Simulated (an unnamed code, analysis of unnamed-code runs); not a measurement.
## Li9S3N (Pm-3m):V_Li (site 2) (0), patterns of moments

Aim: which arrangement of moments on the neighbours of V_Li (site 2) in Li9S3N (Pm-3m) lies lowest at charge 0? Model: a cell of 104 host atoms with 1 Li taken out, one relaxed structure.

Program: the unnamed code. Level of theory: plane-wave PAW DFT, PBEsol; single point of a defect supercell from a chosen pattern of moments, total moment held. Results are calculated unless marked as measured.

## Step 1: Starting point

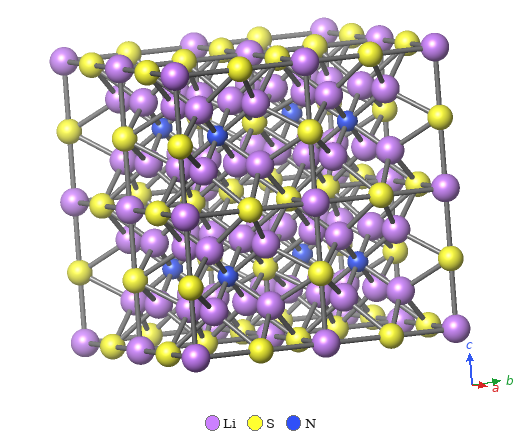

The cell as given, from a free direction (lithium purple, sulfur yellow, nitrogen blue). Some periodic images of atoms are drawn too.

The cell holds 103 atoms: 71 Li, 24 S and 8 N. Cell: a = 10.909 Å, b = 10.909 Å, c = 10.909 Å, α = 90.0°, β = 90.0°, γ = 90.0°. It derives from Li9S3N (space group Pm-3m). Nearest the centre at fractional (0.750, 0.750, 0.750): Li97 at 2.53 Å, Li95 at 2.53 Å, Li96 at 2.53 Å, Li93 at 2.54 Å, Li94 at 2.54 Å, Li98 at 2.54 Å, Li92 at 2.54 Å, Li99 at 2.54 Å.

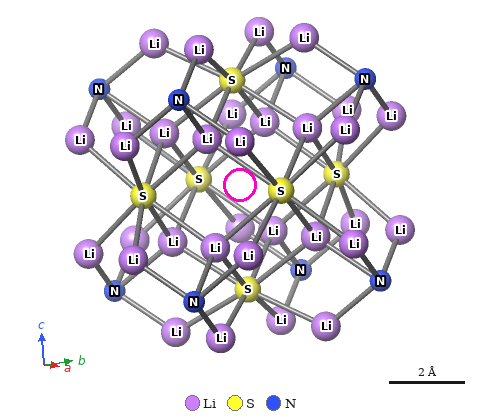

The atoms within 5 Å of the centre. A ring marks the centre wherever it is empty.

The cell's shortest repeat is 10.9 Å.

## Step 2: The first start

Dangling bonds can carry their moments parallel or opposed, and an SCF tends to stay where it starts, so several patterns are tried without symmetry.

Starting moments of +1, −1 or 0 μB sit on Li97, Li95, Li96 and Li93; their sum is held.

signs.q0_M1.pbesol.0/input.yaml reads:

```yaml
crystal:
  lattice:
    - [10.90945604, 0.0, 0.0]
    - [0.0, 10.90945604, 0.0]
    - [0.0, 0.0, 10.90945604]
  atoms:
    - { symbol: Li, position: [0.39129014565, 0.1083836357, 0.39185697961] }
    - { symbol: Li, position: [0.10836591454, 0.10835317637, 0.10894353077] }
    - { symbol: Li, position: [0.39124906886, 0.39124959269, 0.3918596378] }
    - { symbol: Li, position: [0.10836446139, 0.39125083975, 0.10897679046] }
    - { symbol: Li, position: [0.39129707733, 0.1083637581, 0.10896011845] }
    - { symbol: Li, position: [0.39124688472, 0.39126973987, 0.10897060024] }
    - { symbol: Li, position: [0.24980027665, 0.24974821216, 0.25038825882] }
    - { symbol: Li, position: [0.10839400762, 0.39125769515, 0.39185396573] }
    - { symbol: Li, position: [0.10837260249, 0.10836248421, 0.3918918741] }
    - { symbol: S, position: [0.24982457717, 0.24978603089, 0.00113369975] }
    - { symbol: S, position: [0.00055802261, 0.24978919513, 0.25040486868] }
    - { symbol: S, position: [0.24982282551, 0.00055309934, 0.25041047256] }
    - { symbol: "N", position: [-0.00047399529, -0.00051817767, 9.098806e-05] }
    - { symbol: Li, position: [0.39105702191, 0.10854086975, 0.89110976978] }
    - { symbol: Li, position: [0.10859077944, 0.10854700942, 0.60972673031] }
    - { symbol: Li, position: [0.3910520603, 0.39100382676, 0.89112606437] }
    - { symbol: Li, position: [0.10856364705, 0.39103740876, 0.60970620974] }
    - { symbol: Li, position: [0.39105350658, 0.10853417279, 0.60971212096] }
    - { symbol: Li, position: [0.39104946905, 0.39103571464, 0.60969790407] }
    - { symbol: Li, position: [0.24983193002, 0.2498102335, 0.75039100672] }
    - { symbol: Li, position: [0.10860517688, 0.3910331807, 0.89113450152] }
    - { symbol: Li, position: [0.10861653211, 0.10854277634, 0.89110089195] }
    - { symbol: S, position: [0.24981752264, 0.24979775258, 0.49969990556] }
    - { symbol: S, position: [0.00146105912, 0.24980701491, 0.75041427163] }
    - { symbol: S, position: [0.24984038395, 0.00139754942, 0.75041146187] }
    - { symbol: "N", position: [-0.00047832242, -0.00051313902, 0.50072014851] }
    - { symbol: Li, position: [0.39106701789, 0.60909008014, 0.39163279203] }
    - { symbol: Li, position: [0.10859247702, 0.6090964762, 0.10914927255] }
    - { symbol: Li, position: [0.39104531384, 0.89053091754, 0.39163480191] }
    - { symbol: Li, position: [0.10861222282, 0.89050659704, 0.10918309441] }
    - { symbol: Li, position: [0.39106360887, 0.60910359589, 0.10917858434] }
    - { symbol: Li, position: [0.39104001792, 0.89052895188, 0.10921013724] }
    - { symbol: Li, position: [0.24981400925, 0.74974649855, 0.25042007706] }
    - { symbol: Li, position: [0.10860333646, 0.89053812174, 0.39161330877] }
    - { symbol: Li, position: [0.10857032781, 0.60909149658, 0.39162475874] }
    - { symbol: S, position: [0.24982970547, 0.7497997206, 0.0020458262] }
    - { symbol: S, position: [0.00146550706, 0.74979946809, 0.2503931762] }
    - { symbol: S, position: [0.24981311117, 0.499082257, 0.25040483135] }
    - { symbol: "N", position: [-0.00047728439, 0.50010741823, 0.00010091652] }
    - { symbol: Li, position: [0.39270547102, 0.60879779408, 0.89138918103] }
    - { symbol: Li, position: [0.1069346952, 0.60882286763, 0.60940010823] }
    - { symbol: Li, position: [0.39274104251, 0.89076158601, 0.89142963337] }
    - { symbol: Li, position: [0.1069519491, 0.89077325272, 0.60939463657] }
    - { symbol: Li, position: [0.39271392537, 0.6088152113, 0.60942164719] }
    - { symbol: Li, position: [0.39275420859, 0.89076368065, 0.60941694697] }
    - { symbol: Li, position: [0.24983188661, 0.74982520401, 0.75041208043] }
    - { symbol: Li, position: [0.10692837887, 0.89077256186, 0.89139468616] }
    - { symbol: Li, position: [0.10691172921, 0.60880296504, 0.89137512101] }
    - { symbol: S, position: [0.24983003841, 0.74980314404, 0.49875976612] }
    - { symbol: S, position: [0.0083896088, 0.74980385054, 0.75039258267] }
    - { symbol: S, position: [0.24981670106, 0.49817308717, 0.75040607115] }
    - { symbol: "N", position: [-0.00048703695, 0.50011670771, 0.50070275771] }
    - { symbol: Li, position: [0.89054781248, 0.10854790123, 0.39161516424] }
    - { symbol: Li, position: [0.6091293456, 0.10855382348, 0.10919785862] }
    - { symbol: Li, position: [0.89056005455, 0.39103464968, 0.39162174086] }
    - { symbol: Li, position: [0.60908935724, 0.3910104758, 0.10918496306] }
    - { symbol: Li, position: [0.89052224247, 0.10854238023, 0.10918926575] }
    - { symbol: Li, position: [0.8905322195, 0.3910200507, 0.10917275404] }
    - { symbol: Li, position: [0.74981977464, 0.24982859488, 0.25043829438] }
    - { symbol: Li, position: [0.60909092472, 0.39104511939, 0.39162808376] }
    - { symbol: Li, position: [0.60912662651, 0.10854788422, 0.39163560599] }
    - { symbol: S, position: [0.74982603802, 0.2497975722, 0.00205347144] }
    - { symbol: S, position: [0.49908685608, 0.24980078772, 0.25041248259] }
    - { symbol: S, position: [0.74983037294, 0.00140627541, 0.2504021072] }
    - { symbol: "N", position: [0.50013728527, -0.00051120454, 0.0001101696] }
    - { symbol: Li, position: [0.89083794751, 0.1069256124, 0.89139917503] }
    - { symbol: Li, position: [0.60883737149, 0.1069265182, 0.60941081844] }
    - { symbol: Li, position: [0.89082511128, 0.39270764724, 0.8913935218] }
    - { symbol: Li, position: [0.6088263804, 0.39269240647, 0.60941770046] }
    - { symbol: Li, position: [0.89081829335, 0.10694539612, 0.60939498163] }
    - { symbol: Li, position: [0.89079292886, 0.39271288647, 0.6094031427] }
    - { symbol: Li, position: [0.74983505821, 0.24981085354, 0.75044089655] }
    - { symbol: Li, position: [0.6088291612, 0.39270513062, 0.89139572564] }
    - { symbol: Li, position: [0.60883238434, 0.10691554093, 0.89142078561] }
    - { symbol: S, position: [0.74982513212, 0.2498095638, 0.49874896505] }
    - { symbol: S, position: [0.49818647469, 0.24979544692, 0.75040922151] }
    - { symbol: S, position: [0.749833061, 0.00839278332, 0.75040331142] }
    - { symbol: "N", position: [0.50013951133, -0.00050358437, 0.50071088607] }
    - { symbol: Li, position: [0.8907999045, 0.60881858413, 0.39329388876] }
    - { symbol: Li, position: [0.60884314734, 0.60880003968, 0.10752190791] }
    - { symbol: Li, position: [0.89083601281, 0.89077983714, 0.39329289711] }
    - { symbol: Li, position: [0.60882073775, 0.89076869037, 0.10750777653] }
    - { symbol: Li, position: [0.8908165632, 0.60879385108, 0.10752323864] }
    - { symbol: Li, position: [0.89083365514, 0.89077168209, 0.10750424422] }
    - { symbol: Li, position: [0.74981945797, 0.74985560052, 0.25040453277] }
    - { symbol: Li, position: [0.6088239457, 0.89078102926, 0.39329698412] }
    - { symbol: Li, position: [0.60883863345, 0.60881664414, 0.39329424497] }
    - { symbol: S, position: [0.74982377644, 0.74979903202, 0.00897747112] }
    - { symbol: S, position: [0.49818754519, 0.74980524165, 0.25040950099] }
    - { symbol: S, position: [0.74982374793, 0.49816123687, 0.25040022755] }
    - { symbol: "N", position: [0.50011932087, 0.50010325735, 0.00010551927] }
    - { symbol: Li, position: [0.88408208205, 0.61554744547, 0.8846774265] }
    - { symbol: Li, position: [0.61554236981, 0.61552100355, 0.61612101845], spin: -1.0 }
    - { symbol: Li, position: [0.88409752875, 0.88407754476, 0.88466102748] }
    - { symbol: Li, position: [0.615585179, 0.8840817197, 0.61614432676], spin: 0.0 }
    - { symbol: Li, position: [0.88410375311, 0.61554067081, 0.61613141914], spin: 1.0 }
    - { symbol: Li, position: [0.88414930595, 0.8841312536, 0.61610227186], spin: 1.0 }
    - { symbol: Li, position: [0.61556990103, 0.88408509909, 0.8846671976] }
    - { symbol: Li, position: [0.61553734389, 0.61553022666, 0.88468492476] }
    - { symbol: S, position: [0.74983052454, 0.74980826421, 0.49183270134] }
    - { symbol: S, position: [0.49126270719, 0.74979238807, 0.75040763819] }
    - { symbol: S, position: [0.74981883722, 0.49122619841, 0.75040413295] }
    - { symbol: "N", position: [0.5001265037, 0.50011564774, 0.50071202692] }
  host:
    repeats: [2, 2, 2]
    atoms:
      - { symbol: Li, position: [0.78303726, 0.21696274, 0.78303726] }
      - { symbol: Li, position: [0.21696274, 0.21696274, 0.21696274] }
      # ... 11 more atoms of the perfect host
  symmetry: { detect: false }
basis:
  ecutwfc: 420
  xc_grid: 2
hamiltonian:
  xc: pbesol
kpoints:
  mp_grid: { grid: [1, 1, 1] }
magnetization:
  spin_polarized: true
  initial_magnetization: 1
  spin_locking: { lock_magnetization: hard }
scf:
  occupations: { method: fermi_dirac, width: 0.01 }
  max_iter: 100
  lower_state_search: "off"
output:
  forces: true
```

Launch:

```console
$ dft run input.yaml --threads 4 --pin off --max-ram 7536MiB --backend cpu --events-out ev --progress --plain --runs-dir out
```

Numbers of over 12 decimals in the logs are rounded to 6 here.

The program printed:

```text
[... repeated set-up lines and file paths are left out, and long positions are rounded to six places ...]
Engine: dft, aarch64-unknown-linux-gnu
Pseudopotentials: kind: paw
Pseudopotential: Li, paw, valence charge 3, recommended cutoff 420 eV (normal), Li.paw
Pseudopotential: S, paw, valence charge 6, recommended cutoff 420 eV (normal), S.paw
Pseudopotential: N, paw, valence charge 5, recommended cutoff 420 eV (normal), N.paw
Functional definition: PBEsol
  exchange = pbesol_x
  correlation = pbesol_c
Crystal: 103 atoms, lattice volume = 1298.402 Å³
Basis set: ecut = 420 eV, 25413 PW (Γ), exchange–correlation on 150×150×150 points (8 copies of the dense FFT grid, shifted against one another)
Bands: 302, of which v1, the nominal top of the filled ones, is band 199 counted from 1 (198 counted from 0)
Symmetry: 1 space group operations
k-points: 1
Non-local potential: Li, projectors of the file, l = 0: 3, l = 1: 2, l = 2: 1
Non-local potential: S, projectors of the file, l = 0: 2, l = 1: 2, l = 2: 2
Non-local potential: N, projectors of the file, l = 0: 2, l = 1: 2, l = 2: 1
PAW form: soft (Blöchl's): semilocal exchange-correlation on the pseudo side does not see the compensation charge
PAW frozen core: S, regenerated for the run's functional, and the local potential with it (the file was generated under x = pbe(κ = 0.804, μ = 0.219515), c = pbe(β = 0.066725))
PAW frozen core: N, regenerated for the run's functional, and the local potential with it (the file was generated under x = pbe(κ = 0.804, μ = 0.219515), c = pbe(β = 0.066725))
PAW one-centre angular grid: Li, 110 points (default); XC on 64 Gauss nodes
PAW one-centre angular grid: S, 110 points (default); XC on 64 Gauss nodes
PAW one-centre angular grid: N, 110 points (default); XC on 64 Gauss nodes
Initial density: superposition of atomic densities (chi_scale 0.1, normalization cell, long waves kept (reshape's long-wave potential 0.04 eV rms))
Starting moments: Σ|m| = 3 μB on 3 of 103 sites
Initial wavefunctions: pseudopotential atomic-orbital guess
Functional: x = pbesol(κ = 0.804, μ = 0.123457), c = pbesol(β = 0.046)
SCF iter   1: F=—  HF=-38797.040641 eV  |F-HF|=—  |Δ(HF+E_count)|=         —  Δρ=2.97e-2 (↑2.89e-2 ↓2.97e-2)  dr2=4.68e1  dr2_m=5.47e0  M=1.000 μB ∫|m|=1.102 μB  β_m=0.30  ethr=3.10e-3  ⟨swp⟩=7.0  Hψ=2911  notcnv=0  defer=108
preconditioner: auto → Resta (q_TF=auto, 2.239 Å⁻¹)  ε∞=3.4  [insulator: Δε(μ)=2.751 eV  Ē_g=10.596 eV  σ=0.010 eV  W_gap=0.68  n_scr=250 (ndim 8)  ℏωp=16.5 eV  f_vac=0.000  D(μ)=72.18/eV (n_scr^D=738)  ε∞_Penn≈3.4]
spin=Collinear: Resta preconditioning applied to the charge; magnetization (m = ρ↑ − ρ↓) channel mixes plain (no charge-response kernel on spin).
SCF iter   2: F=—  HF=-38789.207418 eV  |F-HF|=—  |Δ(HF+E_count)|=    7.83e0  Δρ=1.96e-2 (↑1.90e-2 ↓1.96e-2)  dr2=1.33e1  dr2_m=2.73e0  M=1.000 μB ∫|m|=1.076 μB  β_m=0.30  ethr=3.10e-3  ⟨swp⟩=2.0  Hψ=969  notcnv=0  defer=188
SCF iter   3: F=—  HF=-38787.029401 eV  |F-HF|=—  |Δ(HF+E_count)|=    2.18e0  Δρ=1.40e-2 (↑1.32e-2 ↓1.40e-2)  dr2=3.74e0  dr2_m=1.37e0  M=1.000 μB ∫|m|=1.069 μB  β_m=0.30  ethr=3.10e-3  ⟨swp⟩=3.0  Hψ=488  notcnv=0  defer=188
SCF iter   4: F=—  HF=-38786.426182 eV  |F-HF|=—  |Δ(HF+E_count)|=   6.03e-1  Δρ=8.11e-3 (↑8.11e-3 ↓7.80e-3)  dr2=4.46e-1  dr2_m=6.90e-1  M=1.000 μB ∫|m|=1.065 μB  β_m=0.30  ethr=9.43e-4  ⟨swp⟩=2.0  Hψ=912  notcnv=0  defer=198
SCF iter   5: F=—  HF=-38786.576022 eV  |F-HF|=—  |Δ(HF+E_count)|=   1.50e-1  Δρ=5.74e-3 (↑5.52e-3 ↓5.74e-3)  dr2=2.07e-1  dr2_m=3.48e-1  M=1.000 μB ∫|m|=1.066 μB  β_m=0.30  ethr=1.12e-4  ⟨swp⟩=2.0  Hψ=798  notcnv=0  defer=198
SCF iter   6: F=—  HF=-38786.627948 eV  |F-HF|=—  |Δ(HF+E_count)|=   5.19e-2  Δρ=3.90e-3 (↑3.90e-3 ↓3.83e-3)  dr2=1.47e-2  dr2_m=1.74e-1  M=1.000 μB ∫|m|=1.062 μB  β_m=0.30  ethr=5.23e-5  ⟨swp⟩=2.0  Hψ=1088  notcnv=0  defer=198
Mixer restart at iter 6: flushing history
spin-set hold released at iteration 6 (site moments contracting): the magnetisation degrees of freedom join the quasi-Newton model from the next iteration; the mixer history was flushed
SCF iter   7: F=—  HF=-38786.670755 eV  |F-HF|=—  |Δ(HF+E_count)|=   4.28e-2  Δρ=2.74e-3 (↑2.74e-3 ↓2.74e-3)  dr2=1.11e-2  dr2_m=8.76e-2  M=1.000 μB ∫|m|=1.064 μB  β_m=0.65  ethr=3.71e-6  ⟨swp⟩=2.0  Hψ=798  notcnv=0  defer=198
SCF iter   8: F=—  HF=-38786.801040 eV  |F-HF|=—  |Δ(HF+E_count)|=   1.30e-1  Δρ=4.13e-3 (↑1.39e-3 ↓4.13e-3)  dr2=8.14e-1  dr2_m=2.68e-2  M=1.000 μB ∫|m|=1.125 μB  β_m=0.43  ethr=2.79e-6  ⟨swp⟩=3.0  Hψ=848  notcnv=0  defer=198  recentre
SCF iter   9: F=—  HF=-38786.717823 eV  |F-HF|=—  |Δ(HF+E_count)|=   8.32e-2  Δρ=4.05e-4 (↑1.93e-4 ↓4.05e-4)  dr2=8.07e-3  dr2_m=5.28e-4  M=1.000 μB ∫|m|=1.080 μB  β_m=0.44  ethr=2.79e-6  ⟨swp⟩=3.0  Hψ=659  notcnv=0  defer=198
SCF iter  10: F=—  HF=-38786.717496 eV  |F-HF|=—  |Δ(HF+E_count)|=   3.27e-4  Δρ=1.01e-4 (↑9.62e-5 ↓1.01e-4)  dr2=2.88e-4  dr2_m=8.07e-5  M=1.000 μB ∫|m|=1.083 μB  β_m=0.70  ethr=2.03e-6  ⟨swp⟩=1.0  Hψ=696  notcnv=0  defer=198
SCF iter  11: F=—  HF=-38786.717766 eV  |F-HF|=—  |Δ(HF+E_count)|=   2.70e-4  Δρ=1.27e-4 (↑6.05e-5 ↓1.27e-4)  dr2=7.55e-4  dr2_m=3.33e-5  M=1.000 μB ∫|m|=1.090 μB  β_m=0.70  ethr=7.26e-8  ⟨swp⟩=2.0  Hψ=614  notcnv=0  defer=198
SCF iter  12: F=—  HF=-38786.717732 eV  |F-HF|=—  |Δ(HF+E_count)|=   3.37e-5  Δρ=3.63e-5 (↑3.21e-5 ↓3.63e-5)  dr2=8.39e-5  dr2_m=4.65e-6  M=1.000 μB ∫|m|=1.094 μB  β_m=0.66  ethr=7.26e-8  ⟨swp⟩=2.0  Hψ=614  notcnv=0  defer=198
SCF iter  13: F=—  HF=-38786.716798 eV  |F-HF|=—  |Δ(HF+E_count)|=   9.34e-4  Δρ=1.81e-5 (↑7.81e-6 ↓1.81e-5)  dr2=1.48e-5  dr2_m=6.07e-7  M=1.000 μB ∫|m|=1.096 μB  β_m=0.59  ethr=2.11e-8  ⟨swp⟩=2.0  Hψ=611  notcnv=0  defer=198
SCF iter  14: F=—  HF=-38786.716798 eV  |F-HF|=—  |Δ(HF+E_count)|=   3.08e-7  Δρ=1.03e-5 (↑5.05e-6 ↓1.03e-5)  dr2=5.26e-6  dr2_m=1.40e-7  M=1.000 μB ∫|m|=1.096 μB  β_m=0.49  ethr=3.72e-9  ⟨swp⟩=2.0  Hψ=614  notcnv=0  defer=198
SCF iter  15: F=—  HF=-38786.716797 eV  |F-HF|=—  |Δ(HF+E_count)|=   4.11e-7  Δρ=3.54e-6 (↑1.78e-6 ↓3.54e-6)  dr2=5.44e-7  dr2_m=3.75e-8  M=1.000 μB ∫|m|=1.096 μB  β_m=0.65  ethr=1.33e-9  ⟨swp⟩=2.0  Hψ=532  notcnv=0  defer=198
SCF iter  16: F=-38786.716797 eV  HF=-38786.716797 eV  |F-HF|=2.30e-8  |Δ(HF+E_count)|=   3.00e-8  Δρ=8.78e-7 (↑5.34e-7 ↓8.78e-7)  dr2=3.77e-8  dr2_m=1.88e-9  M=1.000 μB ∫|m|=1.096 μB  ethr=2.52e-11  ⟨swp⟩=2.0  Hψ=1394  notcnv=0
SCF 1 converged in 16 iterations: F = -38786.716797 eV  dr2 = 3.77e-8
[...]
SCF converged after 16 iterations
Stability checked in part: among states of this total moment the steps that led to this state did not find it unstable. No probe was made; neither looks for a lower state of another moment (fixed_total_moment; see scf.lower_state_search)
Magnetization: 1.0000 μB (199.0000 up, 198.0000 down)
Absolute magnetization: 1.0961 μB (∫|ρ↑−ρ↓|, with the PAW one-centre terms)
Spin contamination: 0.0011 ħ² per cell (⟨S²⟩ above its minimum at these occupations)
Per-site moments (μB) at R_I (Å): [(0.000424165, 0.848535), (0.000422524, 0.848466), (0.000419641, 0.848549), [... 100 left out ...]
Free energy (F): -38786.716797 eV
Harris-Foulkes:  -38786.716797 eV  (|F-HF|=2.30e-8)
Internal energy: -38786.697702 eV  (E = F + TS)
E sigma→0 (E₀):  -38786.707249 eV
Entropy (-TS):   -0.019096 eV (-0.185 meV/atom)
Fermi energy:    3.614869 (↑ 4.776274, ↓ 3.614869) eV
--- Per-component energies (eV) ---
  E_band       = -5891.794347
  E_kinetic    = 5229.925457
  E_local      = -12698.088452  (includes V_loc(G=0)·N_el)
  E_nonlocal   = -1301.885652
  E_hartree    = 3865.160747
  E_xc         = -3588.408501
  E_vxc        = -3751.845281  (∫ρ·V_xc dr)
  E_paw        = -16390.888603  (= ΣΔE_a)
  E_vpaw       = -1100.223128  (= ΣTr[D̂ρ^β])
  E_aug_tail   = 0.001900  (compensation charges beyond the density's cutoff)
  E_ewald      = -13904.226171
  E_core_change = 1.711574  (= ΣΔE_core)
  E_smearing   = -0.019096  (= −TS)
  E_closure    = 0.000000  (closes the sum)
  Σ components = -38786.716797   (vs F -38786.716797, Δ=0.00e0)
--- Forces (eV/Å), atoms counted from 1 ---
  atom   1  Li    -0.00072016     0.00003900    -0.00003353
  atom   2  Li     0.00049949     0.00034934     0.00044681
  [... 47 atoms left out ...]
  atom  50  S      0.00143226     0.00005297     0.00022949
  [... 41 atoms left out ...]
  atom  92  Li    -0.00067012     0.00049038    -0.00077870
  atom  93  Li     0.00105107     0.00101887     0.00092019
  atom  94  Li    -0.00087407    -0.00055202    -0.00060275
  atom  95  Li     0.00070682    -0.00080869     0.00055151
  atom  96  Li    -0.00107015     0.00085835     0.00077316
  atom  97  Li    -0.00178923    -0.00153639     0.00134949
  atom  98  Li     0.00069549    -0.00080487    -0.00059422
  atom  99  Li     0.00090457     0.00073240    -0.00075085
  atom 100  S      0.00000930     0.00004971    -0.00108676
  [... 3 atoms left out ...]
  max |Σ_I F_I| component: 5.25e-6 eV/Å
```

Run time: 23 s. Hardware: 4 threads of Arm Neoverse V2, shared host; peak memory 2.3 GiB.

## Step 3: All starts

The runs differ in the starting moments and the total held.

| functional | start | total (μB) | E = F + TS over the lowest (eV) | Li97 | Li95 | Li96 | Li93 | ∫\|m\| (μB) |
| --- | --- | --- | --- | --- | --- | --- | --- | --- |
| PBEsol | 1 0 1 -1 | 1 | 0.000 | 0.00 | 0.00 | 0.00 | 0.00 | 1.10 |
| PBEsol | 1 1 1 0 | 3 | 2.403 | 0.00 | 0.00 | 0.00 | 0.00 | 3.02 |
| PBEsol | 0 1 1 1 | 3 | 2.403 | 0.00 | 0.00 | 0.00 | 0.00 | 3.02 |
| PBEsol | -1 0 1 1 | 1 | 0.000 | 0.00 | 0.00 | 0.00 | 0.00 | 1.10 |
| PBEsol | 0 0 1 0 | 1 | 0.000 | 0.00 | 0.00 | 0.00 | 0.00 | 1.10 |
| PBEsol | 1 0 0 0 | 1 | 0.000 | 0.00 | 0.00 | 0.00 | 0.00 | 1.10 |

## Step 4: What came out

| Quantity | Value |
| --- | --- |
| lowest total moment (PBEsol) | 1 μB |
| next total moment (PBEsol) | 3 μB, 2.403 eV higher |

Under PBEsol the 6 starts end in 2 distinct energies; a total of 1 μB lies lowest, 2.403 eV under 3 μB. In the lowest state the spheres of these neighbours hold 0.00 of the 1 μB, so most of the spin lies outside them or farther off. All runs stand on the structure relaxed at a total moment of 1 μB, which favours that state; relaxing each could change the order of states within some tenths of an eV. The smearing term reaches 33 meV, since levels at the Fermi energy are partly filled, so differences of that size aren't settled. Limits: sampling at the zone centre alone can move energies of charged and open-shell states by tenths of an eV or more in cells of this size; PBEsol makes the gap too small and tends to spread out bound carriers.

[Logs are printed without paths, hosts, clocks, repeated set-up lines and the standing remarks that a program may print on its own settings, such as how far it seeks lower states.]

[Hosts, paths, dates, database ids (printed as entryN), source tags and the programs' standing remarks are cut or masked in the printed files.]

[For some hosts the program warned that the k-mesh of the response run may be too coarse for force constants and the static dielectric constant; such warnings are not shown here.]
